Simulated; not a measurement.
# Ga₂O₃: single-point calculation

- system: Ga₂O₃ (C2/m, 10 atoms in the cell)
- method: DFT PBE, scalar-relativistic, plane waves, PAW, no spin polarisation

The structure derives from a Materials Project entry. It belongs to a series of runs on one base structure; here: band edges sought over the zone.

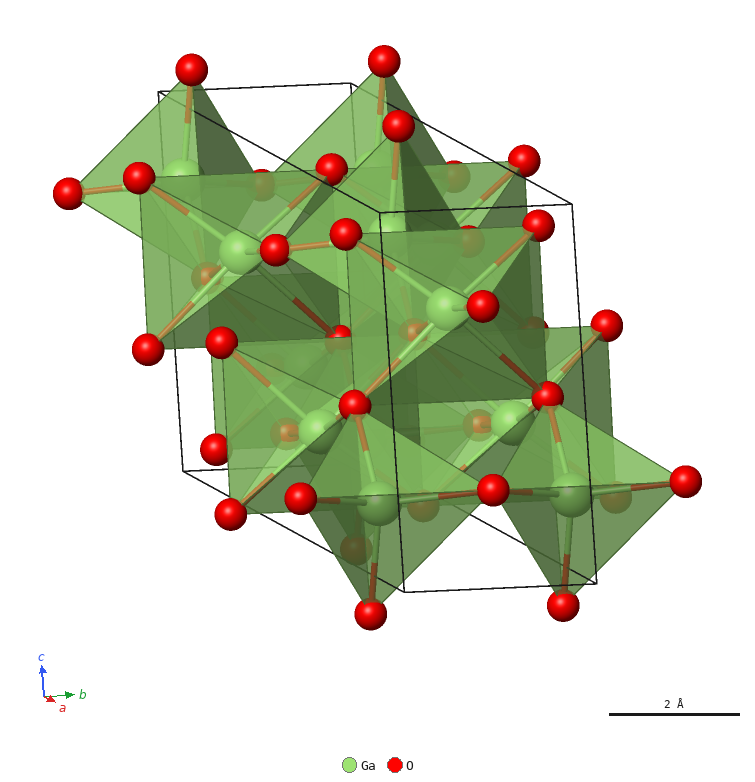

Fig. 1: The structure as given in the input (polyhedral view of the cell 2 times as large as that of the calculation, set on its symmetry axes, seen slightly off an axis; polyhedra are completed across the faces of the cell).

### The input
```yaml
crystal:
  lattice:
    - [6.2270969294, -1.5416465377, 0.0062237302]
    - [6.2270969294, 1.5416465377, 0.0062237302]
    - [-1.3979837218, 0.0, 5.7089372605]
  atoms:
    - { symbol: Ga, position: [0.3414969622, 0.3414969622, 0.68582335] }
    - { symbol: Ga, position: [0.6585030378, 0.6585030378, 0.31417665] }
    - { symbol: Ga, position: [0.9100736977, 0.9100736977, 0.2052722656] }
    - { symbol: Ga, position: [0.0899263023, 0.0899263023, 0.7947277344] }
    - { symbol: O, position: [0.5039752959, 0.5039752959, 0.743311456] }
    - { symbol: O, position: [0.4960247041, 0.4960247041, 0.256688544] }
    - { symbol: O, position: [0.8263047158, 0.8263047158, 0.4356657559] }
    - { symbol: O, position: [0.1736952842, 0.1736952842, 0.5643342441] }
    - { symbol: O, position: [0.163509132, 0.163509132, 0.10920192] }
    - { symbol: O, position: [0.836490868, 0.836490868, 0.89079808] }
basis:
  ecutwfc: 420
  xc_grid: 2
kpoints:
  mp_grid: { grid: [10, 10, 6] }
  band_path: { path: [VBM, CBM], npoints: 2 }
hamiltonian:
  xc: pbe
scf:
  occupations: { method: gaussian, width: 0.01 }
output:
  forces: true
  stress: true
  eigenvalues: true
```

Run on 4 threads of Arm Neoverse V1, 24 GiB of memory available, shared host.

Run as:
```bash
dft run input.yaml --threads 4 --pin off --max-ram 8192MiB --backend cpu --events-out ev --progress --plain --runs-dir out
```

### Output
```
basis.fft_grid_basis auto: the FFT boxes are laid along the combinations [[1, -1, 0], [0, 1, 0], [0, 0, 1]] of the cell's own vectors, 3.083, 6.415 and 5.878 Å long. The dense box has 24×45×40 points. Along the cell's own vectors, as sized, it would have 45×45×40, 1.88 times as many. Of the 4 symmetry operations that the crystal satisfies within crystal.symmetry.tolerance (time reversal apart; of a slab, those that keep its plane) the dense box along the cell's own vectors carries 4, and the one as laid loses 2 of those. basis.fft_grid_basis: typed keeps the cell's own vectors: state it where this run's energies or levels are differenced outside the engine with another run's, or held beside a run that keeps those vectors.
Engine: dft, aarch64-unknown-linux-gnu
Pseudopotentials: kind: paw
Pseudopotential: Ga, paw, valence charge 13, recommended cutoff 420 eV (normal), Ga.paw
Pseudopotential: O, paw, valence charge 6, recommended cutoff 420 eV (normal), O.paw
Functional definition: PBE
  parameter kappa = 0.804
  parameter beta = 0.06672455060314922
  exchange = pbe_x(kappa = kappa, mu = beta*pi^2/3)
  correlation = pbe_c(beta = beta)
Crystal: 10 atoms, lattice volume = 109.638 Å³
Basis set: ecut = 420 eV, 2141 PW (Γ), FFT grids on a1−a2, a2, a3, exchange–correlation on 48×90×80 points (8 copies of the dense FFT grid, shifted against one another)
Bands: 54, of which v1, the nominal top of the filled ones, is band 44 counted from 1 (43 counted from 0)
Symmetry: 4 space group operations
Space group: C2/m (ITA 12), of the structure as read, at distance tolerance 4.8e-5 Å
k-points: 172 of 600
Non-local potential: Ga, projectors of the file, l = 0: 2, l = 1: 2, l = 2: 3, l = 3: 1
Non-local potential: O, projectors of the file, l = 0: 2, l = 1: 2, l = 2: 1
PAW form: soft (Blöchl's): semilocal exchange-correlation on the pseudo side does not see the compensation charge
PAW one-centre angular grid: Ga, 590 points (default); XC on 64 Gauss nodes
PAW one-centre angular grid: O, 110 points (default); XC on 64 Gauss nodes
Initial density: superposition of atomic densities (neutral atoms: chi_scale 0, normalization atom), corrected by the library's trained network
Initial wavefunctions: pseudopotential atomic-orbital guess
Functional: x = pbe(κ = 0.804, μ = 0.2195149727645171), c = pbe(β = 0.06672455060314922)
SCF iter   1: F=—  HF=-18540.117302 eV  |F-HF|=—  |Δ(HF+E_count)|=         —  Δρ=1.13e-3  dr2=4.82e-4  ethr=1.77e-3  ⟨swp⟩=6.1  Hψ=33849  notcnv=0  defer=11
preconditioner: auto → Resta (q_TF=auto, 2.630 Å⁻¹)  ε∞=4.6  [insulator: Δε(μ)=2.012 eV  Ē_g=17.432 eV  σ=0.010 eV  W_gap=1.00  n_scr=34 (ndim 8)  ℏωp=33.3 eV  f_vac=0.020  D(μ)=0.00/eV (n_scr^D=0)  ε∞_Penn≈4.6]
SCF iter   2: F=—  HF=-18540.118559 eV  |F-HF|=—  |Δ(HF+E_count)|=   1.26e-3  Δρ=6.02e-4  dr2=1.57e-4  ethr=5.48e-7  ⟨swp⟩=2.7  Hψ=19814  notcnv=0  defer=710
SCF iter   3: F=—  HF=-18540.118999 eV  |F-HF|=—  |Δ(HF+E_count)|=   4.40e-4  Δρ=2.15e-4  dr2=3.88e-5  ethr=1.78e-7  ⟨swp⟩=2.0  Hψ=17155  notcnv=0  defer=710
SCF iter   4: F=—  HF=-18540.119128 eV  |F-HF|=—  |Δ(HF+E_count)|=   1.29e-4  Δρ=6.12e-5  dr2=3.76e-6  ethr=4.41e-8  ⟨swp⟩=2.0  Hψ=15705  notcnv=0  defer=710
SCF iter   5: F=—  HF=-18540.119131 eV  |F-HF|=—  |Δ(HF+E_count)|=   2.32e-6  Δρ=2.55e-5  dr2=8.11e-7  ethr=4.27e-9  ⟨swp⟩=2.0  Hψ=11620  notcnv=0  defer=710
SCF iter   6: F=—  HF=-18540.119131 eV  |F-HF|=—  |Δ(HF+E_count)|=   4.80e-7  Δρ=1.62e-5  dr2=2.05e-7  ethr=9.22e-10  ⟨swp⟩=2.0  Hψ=16146  notcnv=0  defer=710
SCF iter   7: F=-18540.119131 eV  HF=-18540.119131 eV  |F-HF|=9.06e-9  |Δ(HF+E_count)|=   2.73e-9  Δρ=3.98e-6  dr2=1.11e-8  ethr=1.14e-10  ⟨swp⟩=8.9  Hψ=38535  notcnv=0
SCF 1 converged in 7 iterations: F = -18540.119131 eV  dr2 = 1.11e-8
  greatest PAW one-centre occupation: 0.998 electrons in one spin orbital (limit 2), on the Ga atom at site 1 (counted from 0), in its partial waves of l = 2
```

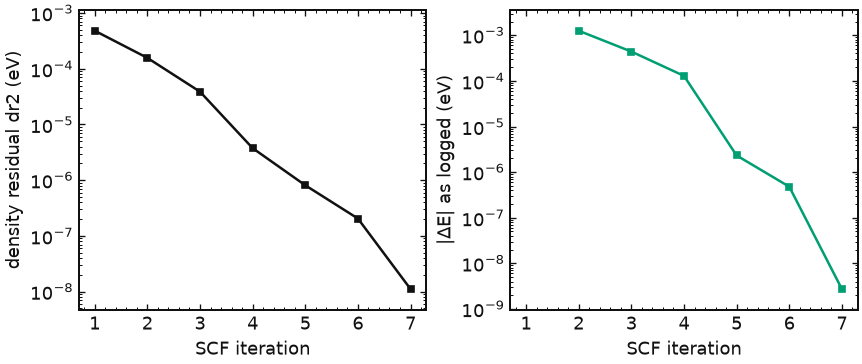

Fig. 2: Convergence of the self-consistent field: density residual dr2 and size of the energy change against the SCF iteration. The residual falls at every step.

```
NSCF: frozen V_eff on 68 k-points
NSCF: frozen V_eff on 68 k-points
NSCF: frozen V_eff on 68 k-points
NSCF: frozen V_eff on 68 k-points
NSCF: frozen V_eff on 68 k-points
NSCF: frozen V_eff on 53 k-points
NSCF: frozen V_eff on 5 k-points
NSCF: frozen V_eff on 27 k-points
NSCF: frozen V_eff on 19 k-points
NSCF: frozen V_eff on 14 k-points
NSCF: frozen V_eff on 19 k-points
NSCF: frozen V_eff on 20 k-points
NSCF: frozen V_eff on 4 k-points
NSCF: frozen V_eff on 3 k-points
SCF converged after 7 iterations
Free energy (F): -18540.119131 eV
Harris-Foulkes:  -18540.119131 eV  (|F-HF|=9.06e-9)
Internal energy: -18540.119131 eV  (E = F + TS)
E sigma→0 (E₀):  -18540.119131 eV
Fermi energy:    8.565002 eV
--- Per-component energies (eV) ---
  E_band       = -146.320148
  E_kinetic    = 1514.175326
  E_local      = -9271.239966  (includes V_loc(G=0)·N_el)
  E_nonlocal   = 2020.200844
  E_hartree    = 4150.810985
  E_xc         = -710.598007
  E_vxc        = -787.666514  (∫ρ·V_xc dr)
  E_paw        = -8942.041797  (= ΣΔE_a)
  E_vpaw       = -1923.427932  (= ΣTr[D̂ρ^β])
  E_aug_tail   = 0.014301  (compensation charges beyond the density's cutoff)
  E_ewald      = -7301.440816
  E_smearing   = -0.000000  (= −TS)
  E_closure    = 0.000000  (closes the sum)
  Σ components = -18540.119131   (vs F -18540.119131, Δ=0.00e0)
--- Forces (eV/Å), atoms counted from 1 ---
  atom   1  Ga     0.00082907    -0.00000000     0.00098555
  atom   2  Ga    -0.00082907     0.00000000    -0.00098555
  atom   3  Ga     0.00154496    -0.00000000     0.00016444
  atom   4  Ga    -0.00154496     0.00000000    -0.00016444
  atom   5  O      0.00080945    -0.00000000     0.00010625
  atom   6  O     -0.00080945     0.00000000    -0.00010625
  atom   7  O     -0.00043784    -0.00000000    -0.00052730
  atom   8  O      0.00043784     0.00000000     0.00052730
  atom   9  O      0.00025013    -0.00000000     0.00006357
  atom  10  O     -0.00025013     0.00000000    -0.00006357
  max |Σ_I F_I| component: 2.17e-19 eV/Å
--- Stress (GPa, compression-positive) ---
        0.021394       0.000000      -0.000580
        0.000000       0.019097      -0.000000
       -0.000583      -0.000000       0.013981
  P = ⅓ Tr σ = 0.0182 GPa (0.182 kbar)
--- Band table (eV; the first three rows and the last of 172) ---
  k-point 0: bands = ["-11.0494", "-10.0014", "-9.9727", "-9.8698", "-9.4255", "-9.4235", "-5.4229", "-5.3943", "-5.3896", "-5.3322", "-5.2423", "-5.2420", "-5.2267", "-5.2261", "-5.1669", "-5.0611", "-5.0490", "-5.0457", "-5.0275", "-5.0132", "-5.0065", "-4.9693", "-4.9580", "-4.8425", "-4.7147", "-4.6451", "0.7458", "1.7811", "2.8639", "3.5613", "4.1807", "4.9775", "5.1097", "5.4225", "5.6418", "5.6991", "5.9657", "6.0136", "6.5847", "6.8621", "6.9026", "7.0932", "7.2733", "7.5382", "9.5708", "12.9338", "13.8526", "14.0266", "15.1165", "15.9732", "16.5573", "16.7760", "18.5476", "19.5822"]
  k-point 1: bands = ["-11.0028", "-10.0901", "-9.9818", "-9.8231", "-9.4681", "-9.3926", "-5.4160", "-5.3952", "-5.3903", "-5.3314", "-5.2813", "-5.2359", "-5.2353", "-5.2176", "-5.1650", "-5.0634", "-5.0574", "-5.0534", "-5.0398", "-5.0190", "-5.0055", "-4.9582", "-4.9570", "-4.8240", "-4.7731", "-4.5503", "0.8619", "1.9206", "2.7310", "3.5807", "4.2315", "4.9784", "5.2126", "5.3706", "5.5873", "5.6351", "5.8805", "5.9714", "6.4611", "6.9102", "6.9189", "6.9243", "7.2380", "7.3206", "10.0688", "13.0610", "13.7014", "14.1219", "14.9618", "16.1015", "16.3485", "16.9642", "18.7881", "19.6088"]
  k-point 2: bands = ["-10.8818", "-10.2690", "-9.9935", "-9.7551", "-9.5010", "-9.3901", "-5.3989", "-5.3967", "-5.3920", "-5.3365", "-5.3265", "-5.2733", "-5.2217", "-5.1976", "-5.1655", "-5.0752", "-5.0716", "-5.0671", "-5.0539", "-5.0221", "-5.0040", "-4.9556", "-4.9379", "-4.8261", "-4.7913", "-4.4440", "1.1949", "2.1215", "2.5343", "3.5315", "4.3808", "5.0050", "5.0395", "5.4024", "5.5076", "5.6342", "5.7210", "6.0133", "6.2208", "6.4373", "6.9239", "6.9983", "7.0430", "7.2800", "11.0209", "12.8641", "13.6753", "14.2715", "14.9723", "15.5473", "16.8621", "17.1149", "19.0178", "19.1917"]
  k-point 171: bands = ["-10.6690", "-10.3050", "-10.1465", "-9.8388", "-9.5523", "-9.3366", "-5.4071", "-5.4013", "-5.4003", "-5.3804", "-5.3282", "-5.3254", "-5.2227", "-5.2073", "-5.1821", "-5.1681", "-5.0846", "-5.0832", "-5.0620", "-5.0554", "-5.0016", "-4.9789", "-4.9534", "-4.9015", "-4.4255", "-4.2804", "2.0232", "2.2719", "2.4604", "2.9646", "4.0806", "4.5391", "4.7621", "4.9929", "5.2052", "5.4963", "5.7682", "6.3479", "6.6424", "6.8551", "6.9233", "6.9244", "6.9753", "7.5489", "12.3172", "12.5425", "13.3831", "13.6661", "14.3739", "15.0210", "17.0655", "17.4433", "18.9549", "19.3038"]
```

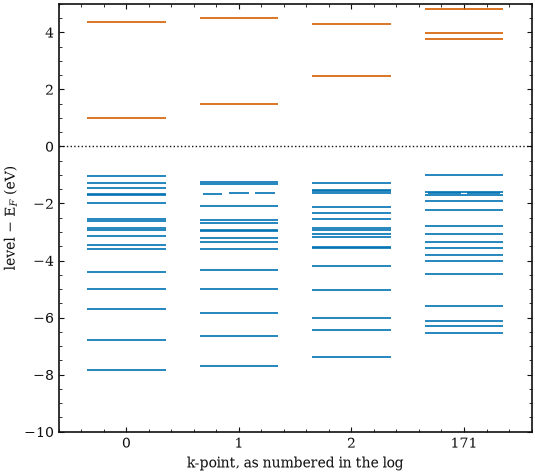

Fig. 3: Kohn–Sham levels near the Fermi level (dotted) at the few k-points that the log prints; levels within 0.02 eV of each other stand side by side. Among these points the highest filled and lowest empty levels are 2.02 eV apart, which is the gap on the mesh.

### Key numbers

| quantity | value |
| --- | --- |
| outcome | converged |
| space group (tolerance 0.01 Å) | C2/m (12) |
| electrons treated | 88 |
| free energy | −18540.1191 eV |
| Fermi energy | 8.565 eV |
| gap on the k-point mesh | 2.01 eV |
| gap on the band path | 2.01 eV |
| pressure | 0.02 GPa |
| largest force (length of the vector) | 0.002 eV/Å |
| wall time | 34 s (CPU time 2.2 min) |
| peak memory | 0.93 GiB |
